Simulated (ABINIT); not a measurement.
**AgBr (Fm-3m): a self-consistent loop beyond G0W0, cycle by cycle**

Aim: iterate the self-energy on AgBr (Fm-3m) and follow the gap from cycle to cycle.

Program: ABINIT 10.8.3. Level of theory: LDA and many-body steps on it, plane waves. Results are calculated unless marked as measured.

The database entry behind the starting cell differs from later determinations by our own check (about 0.6 % short of the room-temperature cell), so it need not match the best structure at ambient conditions.

### Step 1. Set-up

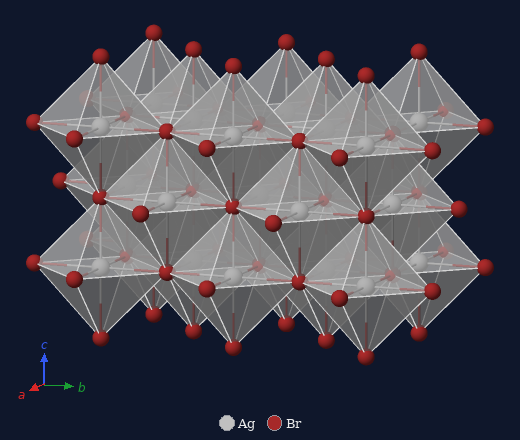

The cell as given, slightly off an axis (silver light grey, bromine red). 1×2×1 cells are drawn. This picture shows the conventional cell, with its axes. Some periodic images of atoms are drawn too.

The cell and positions come from the Crystallography Open Database and are kept as given unless a step says otherwise.

### Step 2. Empty states on the mesh, 4×4×4 mesh, 52 bands

This step: ABINIT 10.8.3; DFT, LDA, plane waves, norm-conserving pseudopotentials.

The sums over transitions need many empty states on a uniform mesh; this step solves for them.

run.abi

```
acell 3*1.0 Angstrom
rprim 
  -0.000000000000 2.870150000000 2.870150000000
  2.870150000000 0.000000000000 2.870150000000
  2.870150000000 2.870150000000 0.000000000000
ntypat 2
znucl 47 35
natom 2
typat 1 2
xred 
  0.000000000000 0.000000000000 0.000000000000
  0.500000000000 0.500000000000 0.500000000000
pp_dirpath "pseudos"
pseudos "Ag.upf, Br.upf"
ecut 39
ngkpt 4 4 4
nshiftk 1
shiftk 0 0 0
kptopt 1
chksymbreak 0
iscf -2
irdden 1
istwfk *1
nband 52
nbdbuf 4
tolwfr 1e-09
nstep 60
prtvol 0
indata_prefix "in"
outdata_prefix "out"
tmpdata_prefix "tmp"
```

The run is started by

```bash
$ OMP_NUM_THREADS=1 mpirun -n 8 abinit run.abi > log
```

Numbers of over 12 decimals in the logs are rounded to 6 here.

Output:

```text
.Version 10.8.3 of ABINIT. v10.8.2 released Aug 2026.

 Symmetries : space group Fm -3 m (#225); Bravais cF (face-center cubic)
[... echo of the input left out ...]
== DATASET  1 ==================================================================
-   mpi_nproc: 8, omp_nthreads: 1 (-1 if OMP is not activated)

--- !DatasetInfo
iteration_state: {dtset: 1, }
dimensions: {natom: 2, nkpt: 8, mband: 52, nsppol: 1, nspinor: 1, nspden: 1, mpw: 3727, }
cutoff_energies: {ecut:  39.0, pawecutdg:  -1.0, }
[...]
1.18625    1.21909    1.21909    1.42200    1.54628    1.54628    1.54628    1.61603
   1.61603    1.61603    1.66948    1.68384    1.68384    1.70326    1.70326    1.70326
   1.72232    1.74029    1.74043    1.74051
 prteigrs : prtvol=0 or 1, do not print more k-points.

== END DATASET(S) ==============================================================
================================================================================

 -outvars: echo values of variables after computation  --------
            nband          52
             nkpt           8
          spgroup         225
 [... the other variables as echoed above ...]

 Calculation completed.
```

Run time: 8.9 s. Hardware: 8 MPI ranks of Arm Neoverse V1, shared host; peak memory 0.52 GiB.

Numbers from this step:

```yaml
gap: 0.3742 eV
k_of_the_valence_top: 0.5, 0, 0
k_of_the_conduction_bottom: 0, 0, 0
least_direct_gap: 2.306 eV
k_points_computed: 8
lowest_point_of_the_top_converged_band_above_the_valence_top: 40.86 eV
```

On this mesh the gap is 0.374 eV.

The density comes from a self-consistent run that is not shown.

### Step 3. Screening, 4×4×4 mesh, 48 bands, screening to 108.8 eV

The RPA dielectric matrix is built and inverted for each q.

This step: RPA screening on LDA, plane waves, norm-conserving pseudopotentials.

run.abi, as its differences from that of step 2:

```diff
@@ -20,10 +20,11 @@
 chksymbreak 0
-iscf -2
-irdden 1
 istwfk *1
-nband 52
-nbdbuf 4
-tolwfr 1e-09
-nstep 60
-prtvol 0
+occopt 1
+irdwfk 1
+optdriver 3
+nband 48
+ecuteps 4
+inclvkb 2
+awtr 1
+symchi 1
 indata_prefix "in"
```

Output:

```text
.Version 10.8.3 of ABINIT. v10.8.2 released Aug 2026.

 Symmetries : space group Fm -3 m (#225); Bravais cF (face-center cubic)
[... echo of the input left out ...]
== DATASET  1 ==================================================================
-   mpi_nproc: 8, omp_nthreads: 1 (-1 if OMP is not activated)

--- !DatasetInfo
iteration_state: {dtset: 1, }
dimensions: {natom: 2, nkpt: 8, mband: 48, nsppol: 1, nspinor: 1, nspden: 1, mpw: 3727, }
cutoff_energies: {ecut:  39.0, pawecutdg:  -1.0, }
electrons: {nelect:   2.60000000E+01, charge:   0.00000000E+00, occopt:   1.00000000E+00, tsmear:   1.00000000E-02, }

 SCREENING: Calculation of the susceptibility and dielectric matrices

 Based on a program developped by R.W. Godby, V. Olevano, G. Onida, and L. Reining.
 Incorporated in ABINIT by V. Olevano, G.-M. Rignanese, and M. Torrent.
.Using double precision arithmetic ; gwpc =  8

[... cell and pseudopotentials left out ...]
--------------------------------------------------------------------------------

 ==== K-mesh for the wavefunctions ====
 Number of points in the irreducible wedge :     8
[... list of points left out ...]
 Together with 48 symmetry operations and time-reversal symmetry
 yields    64 points in the full Brillouin Zone.

 ==== Q-mesh for the screening function ====
 Number of points in the irreducible wedge :     8
[... list of points left out ...]
 Together with 48 symmetry operations and time-reversal symmetry
 yields    64 points in the full Brillouin Zone.

 setmesh: FFT mesh size selected  =    27x   27x   27
          total number of points  =        19683

 vcoul_init : cutoff-mode = AUXILIARY_FUNCTION
 q-points for optical limit:   1
     1)      0.000010    0.000020    0.000030

- screening: taking advantage of time-reversal symmetry
- Maximum band index for partially occupied states nbvw = 13
- Remaining bands to be divided among processors   nbcw = 35
- Number of bands treated by each node ~4

 Number of electrons calculated from density =   26.0000; Expected =   26.0000
 average of density, n =  0.081477
 r_s =    1.4310
 omega_plasma =   27.5342 [eV]

 calculating chi0 at frequencies [eV] :
  1    0.000000E+00    0.000000E+00
  2    0.000000E+00    2.753418E+01

--------------------------------------------------------------------------------
  q-point number  1        q = ( 0.000000, 0.000000, 0.000000) [r.l.u.]
--------------------------------------------------------------------------------
[... chi0 elements left out ...]
 For q-point:  0.000010 0.000020 0.000030
  dielectric constant =   7.7470
  dielectric constant without local fields =   8.2666

  Average fulfillment of the sum rule on Im[epsilon] for q-point    1 :     39.86  [%]
[... wings left out ...]
  q-point number  2        q = ( 0.250000, 0.000000, 0.000000) [r.l.u.]
--------------------------------------------------------------------------------
[... chi0 elements left out ...]
  Average fulfillment of the sum rule on Im[epsilon] for q-point    2 :     57.27  [%]

 [... 6 further q-points ...]
```

Run time: 6.8 s. Hardware: 8 MPI ranks; peak memory 1.1 GiB; 54 s of CPU time.

Numbers from this step:

```
ε∞ with local fields, on this mesh, along the program's q direction : 7.747
the same without local fields                                       : 8.267
plasma frequency                                                    : 27.53 eV
plane waves in the screening matrix                                 : 113
```

Local fields lower ε∞ by 6 %. On a Γ-centred mesh this coarse the value itself is usually too large, while a short band sum pulls it down.

### Step 4. G0W0

The self-energy is evaluated for the states that the input lists, and the levels follow from it, in one-shot runs by the linearised quasiparticle equation.

This step: G0W0 on LDA, plane waves, norm-conserving pseudopotentials.

run.abi, as its differences from that of step 3:

```diff
@@ -23,8 +23,17 @@
 irdwfk 1
-optdriver 3
+optdriver 4
 nband 48
+gwcalctyp 0
+ecutsigx 39
+symsigma 1
+nkptgw 2
+kptgw 
+  0.5000000000 0.0000000000 0.0000000000
+  0.0000000000 0.0000000000 0.0000000000
+bdgw 
+  12 15
+  11 17
 ecuteps 4
-inclvkb 2
-awtr 1
-symchi 1
+irdscr 1
+ppmodel 1
 indata_prefix "in"
```

Output:

```text
.Version 10.8.3 of ABINIT. v10.8.2 released Aug 2026.

 Symmetries : space group Fm -3 m (#225); Bravais cF (face-center cubic)
[... echo of the input left out ...]
== DATASET  1 ==================================================================
-   mpi_nproc: 8, omp_nthreads: 1 (-1 if OMP is not activated)

--- !DatasetInfo
iteration_state: {dtset: 1, }
dimensions: {natom: 2, nkpt: 8, mband: 48, nsppol: 1, nspinor: 1, nspden: 1, mpw: 3727, }
cutoff_energies: {ecut:  39.0, pawecutdg:  -1.0, }
electrons: {nelect:   2.60000000E+01, charge:   0.00000000E+00, occopt:   1.00000000E+00, tsmear:   1.00000000E-02, }

 SIGMA: Calculation of the GW corrections

 Based on a program developped by R.W. Godby, V. Olevano, G. Onida, and L. Reining.
 Incorporated in ABINIT by V. Olevano, G.-M. Rignanese, and M. Torrent.
.Using double precision arithmetic ; gwpc =  8

[... cell and pseudopotentials left out ...]
--------------------------------------------------------------------------------

 ==== K-mesh for the wavefunctions ====
 Number of points in the irreducible wedge :     8
[... list of points left out ...]
 Together with 48 symmetry operations and time-reversal symmetry
 yields    64 points in the full Brillouin Zone.

 ==== Q-mesh for screening function ====
 Number of points in the irreducible wedge :     8
[... list of points left out ...]
 Together with 48 symmetry operations and time-reversal symmetry
 yields    64 points in the full Brillouin Zone.

 vcoul_init : cutoff-mode = AUXILIARY_FUNCTION
 q-points for optical limit:   1
     1)      0.000010    0.000020    0.000030
 setmesh: FFT mesh size selected  =    45x   45x   45
          total number of points  =        91125

 Number of electrons calculated from density =   26.0000; Expected =   26.0000
 average of density, n =  0.081477
 r_s =    1.4310
 omega_plasma =   27.5342 [eV]

 === KS Band Gaps ===
  >>>> For spin  1
   Minimum direct gap =   2.3059 [eV], located at k-point      :   0.0000  0.0000  0.0000
   Fundamental gap    =   0.3744 [eV], Top of valence bands at :   0.5000  0.0000  0.0000
                                       Bottom of conduction at :   0.0000  0.0000  0.0000
 SIGMA fundamental parameters:
 PLASMON POLE MODEL  1
 number of plane-waves for SigmaX                 3719
 number of plane-waves for SigmaC and W            113
 number of plane-waves for wavefunctions          3719
 number of bands                                    48
 number of independent spin polarizations            1
 number of spinorial components                      1
 number of k-points in IBZ                           8
 number of q-points in IBZ                           8
 number of symmetry operations                      48
 number of k-points in BZ                           64
 number of q-points in BZ                           64
 number of frequencies for dSigma/dE                 9
 frequency step for dSigma/dE [eV]                0.25
 number of omega for Sigma on real axis              0
 max omega for Sigma on real axis  [eV]           0.00
 zcut for avoiding poles [eV]                     0.10

 EPSILON^-1 parameters (SCR file):
 dimension of the eps^-1 matrix on file            113
 dimension of the eps^-1 matrix used               113
 number of plane-waves for wavefunctions          3719
 number of bands                                    48
 number of q-points in IBZ                           8
 number of frequencies                               2
 number of real frequencies                          1
 number of imag frequencies                          1

 matrix elements of self-energy operator (all in [eV])

 Perturbative Calculation

--- !SelfEnergy_ee
iteration_state: {dtset: 1, }
kpoint     : [   0.500,    0.000,    0.000, ]
spin       : 1
KS_gap     :    3.498
QP_gap     :    4.586
Delta_QP_KS:    1.089
data: !SigmaeeData |
     Band     E0 <VxcDFT>   SigX SigC(E0)      Z dSigC/dE  Sig(E)    E-E0       E
       12   4.680 -19.533 -23.873   3.878   0.796  -0.256 -19.901  -0.368   4.312
       13   4.680 -19.533 -23.873   3.878   0.796  -0.256 -19.901  -0.368   4.312
       14   8.177  -9.321  -4.844  -3.608   0.830  -0.205  -8.600   0.721   8.898
       15  11.049 -13.643  -7.409  -4.493   0.806  -0.241 -12.241   1.402  12.452

--- !SelfEnergy_ee
iteration_state: {dtset: 1, }
kpoint     : [   0.000,    0.000,    0.000, ]
spin       : 1
KS_gap     :    2.306
QP_gap     :    3.662
Delta_QP_KS:    1.356
data: !SigmaeeData |
     Band     E0 <VxcDFT>   SigX SigC(E0)      Z dSigC/dE  Sig(E)    E-E0       E
       11   2.748 -13.138 -16.629   2.949   0.798  -0.253 -13.571  -0.433   2.315
       12   2.748 -13.138 -16.629   2.949   0.798  -0.253 -13.571  -0.433   2.315
       13   2.748 -13.138 -16.629   2.949   0.798  -0.253 -13.571  -0.433   2.315
       14   5.054 -11.110  -6.661  -3.329   0.824  -0.214 -10.187   0.923   5.977
       15  14.535 -11.722  -6.604  -4.007   0.804  -0.243 -10.828   0.894  15.429
       16  14.535 -11.722  -6.604  -4.007   0.804  -0.243 -10.828   0.894  15.429
       17  14.535 -11.722  -6.604  -4.007   0.804  -0.243 -10.828   0.894  15.429

== END DATASET(S) ==============================================================
================================================================================

 -outvars: echo values of variables after computation  --------
           etotal      0.0000000000E+00
            nband          48
             nkpt           8
          spgroup         225
 [... the other variables as echoed above ...]

 Calculation completed.
```

The job ended after 3.4 s (8 MPI ranks; peak memory 1.2 GiB; 27 s of CPU time).

Numbers from this step:

| Item | Value |
| --- | --- |
| G0W0 gap on the points computed | 1.665 eV |
| starting gap on the mesh | 0.3742 eV |
| k of the valence top | 0.5, 0, 0 |
| k of the conduction bottom | 0, 0, 0 |
| Z at the valence top | 0.796 |
| Z at the conduction bottom | 0.824 |
| least direct G0W0 gap on the computed points | 3.662 eV |

The gap on the mesh goes from 0.37 eV to 1.67 eV, a correction of +1.29 eV.

### Step 5. QSGW, cycle 1

This step: QSGW on LDA, plane waves, norm-conserving pseudopotentials.

run.abi, as its differences from that of step 4:

```diff
@@ -25,12 +25,24 @@
 nband 48
-gwcalctyp 0
+gwcalctyp 28
 ecutsigx 39
-symsigma 1
-nkptgw 2
+symsigma 0
+nkptgw 8
 kptgw 
+  0.0000000000 0.0000000000 0.0000000000
+  0.2500000000 0.0000000000 0.0000000000
   0.5000000000 0.0000000000 0.0000000000
-  0.0000000000 0.0000000000 0.0000000000
+  0.2500000000 0.2500000000 0.0000000000
+  0.5000000000 0.2500000000 0.0000000000
+  -0.2500000000 0.2500000000 0.0000000000
+  0.5000000000 0.5000000000 0.0000000000
+  -0.2500000000 0.5000000000 0.2500000000
 bdgw 
-  12 15
-  11 17
+  6 21
+  6 21
+  6 21
+  6 21
+  6 21
+  6 21
+  6 21
+  6 21
 ecuteps 4
@@ -38,2 +50,3 @@
 ppmodel 1
+rhoqpmix 0.3
 indata_prefix "in"
```

Output:

```text
.Version 10.8.3 of ABINIT. v10.8.2 released Aug 2026.

 Symmetries : space group Fm -3 m (#225); Bravais cF (face-center cubic)
[... echo of the input left out ...]
== DATASET  1 ==================================================================
-   mpi_nproc: 8, omp_nthreads: 1 (-1 if OMP is not activated)

--- !DatasetInfo
iteration_state: {dtset: 1, }
dimensions: {natom: 2, nkpt: 8, mband: 48, nsppol: 1, nspinor: 1, nspden: 1, mpw: 3727, }
cutoff_energies: {ecut:  39.0, pawecutdg:  -1.0, }
electrons: {nelect:   2.60000000E+01, charge:   0.00000000E+00, occopt:   1.00000000E+00, tsmear:   1.00000000E-02, }

 SIGMA: Calculation of the GW corrections

 Based on a program developped by R.W. Godby, V. Olevano, G. Onida, and L. Reining.
 Incorporated in ABINIT by V. Olevano, G.-M. Rignanese, and M. Torrent.
.Using double precision arithmetic ; gwpc =  8

[... cell and pseudopotentials left out ...]
--------------------------------------------------------------------------------

 ==== K-mesh for the wavefunctions ====
 Number of points in the irreducible wedge :     8
[... list of points left out ...]
 Together with 48 symmetry operations and time-reversal symmetry
 yields    64 points in the full Brillouin Zone.

 ==== Q-mesh for screening function ====
 Number of points in the irreducible wedge :     8
[... list of points left out ...]
 Together with 48 symmetry operations and time-reversal symmetry
 yields    64 points in the full Brillouin Zone.

 vcoul_init : cutoff-mode = AUXILIARY_FUNCTION
 q-points for optical limit:   1
     1)      0.000010    0.000020    0.000030
 setmesh: FFT mesh size selected  =    45x   45x   45
          total number of points  =        91125

 Number of electrons calculated from density =   26.0000; Expected =   26.0000
[...]
spin       : 1
KS_gap     :    3.684
QP_gap     :    5.830
Delta_QP_KS:    2.146
data: !SigmaeeData |
     Band     E_DFT   <VxcDFT>   E(N-1)  <Hhartree>   SigX  SigC[E(N-1)]    Z     dSigC/dE  Sig[E(N)]  DeltaE  E(N)_pert E(N)_diago
[...]
--- !SelfEnergy_ee
iteration_state: {dtset: 1, }
kpoint     : [  -0.250,    0.500,    0.250, ]
spin       : 1
KS_gap     :    5.198
QP_gap     :    7.075
Delta_QP_KS:    1.877
data: !SigmaeeData |
     Band     E_DFT   <VxcDFT>   E(N-1)  <Hhartree>   SigX  SigC[E(N-1)]    Z     dSigC/dE  Sig[E(N)]  DeltaE  E(N)_pert E(N)_diago
[...]
20    19.613   -10.673    19.613    30.286    -4.430    -4.893     1.000     0.000    -9.323     1.350    20.963    20.963
       21    20.484   -12.458    20.484    32.943    -6.054    -5.026     1.000     0.000   -11.080     1.378    21.862    21.865

 New Fermi energy :        1.910037E-01 Ha ,    5.197475E+00 eV

 === QP Band Gaps ===
  >>>> For spin  1
   Minimum direct gap =   3.9677 [eV], located at k-point      :   0.0000  0.0000  0.0000
   Fundamental gap    =   1.9530 [eV], Top of valence bands at :   0.5000  0.0000  0.0000
                                       Bottom of conduction at :   0.0000  0.0000  0.0000

 writing QP data on file : out_QPS

 Convergence of QP corrections
 >>>>> For spin  1 <<<<<
.  kptgw no:  1; Maximum DeltaE = (   1.110   0.000) for band index: 15
.  kptgw no:  2; Maximum DeltaE = (   1.107  -0.000) for band index: 14
.  kptgw no:  3; Maximum DeltaE = (  -0.876   0.000) for band index: 10
[...]
.  kptgw no:  7; Maximum DeltaE = (   1.215  -0.000) for band index: 16
.  kptgw no:  8; Maximum DeltaE = (  -0.872   0.000) for band index:  9

== END DATASET(S) ==============================================================
================================================================================

 -outvars: echo values of variables after computation  --------
           etotal      0.0000000000E+00
            nband          48
             nkpt           8
          spgroup         225
 [... the other variables as echoed above ...]

 Calculation completed.
```

Wall time 47 s (8 MPI ranks); peak memory 2.8 GiB.

Numbers from this step:

| Property | Result |
| --- | --- |
| quasiparticle gap on the mesh | 1.953 eV |
| gap of the density functional on the mesh | 0.3742 eV |
| k of the valence top | 0.5, 0, 0 |
| k of the conduction bottom | 0, 0, 0 |
| Z at the valence top | 1 |
| Z at the conduction bottom | 1 |
| least direct quasiparticle gap on the computed points | 3.968 eV |

Against G0W0 in ABINIT (4×4×4 mesh, 48 bands, screening to 108.8 eV, Godby-Needs plasmon pole), the gap moves by +0.288 eV.

[end of part 1 of 4]

[Paths, hosts, dates, memory and timing lines, banners, echoed tables and standing remarks are left out of the program output.]

[Logs are printed without paths, hosts, clocks, repeated set-up lines and the standing remarks that a program may print on its own settings, such as how far it seeks lower states.]

[Runs of the session that timed out or met a known fault of the program may be left out.]

[Hosts, paths, dates, database ids (printed as entryN), source tags and the programs' standing remarks are cut or masked in the printed files.]

[G0W0 gaps are taken among the corrected bands and points alone; a level outside them can change the order at an edge.]

[Where the unnamed code stands beside ABINIT at settings called matched, ABINIT's density can come from a denser mesh and the files from another edition; pairs whose starting gaps differed by over 0.03 eV were left out, so agreement reads better than it is.]
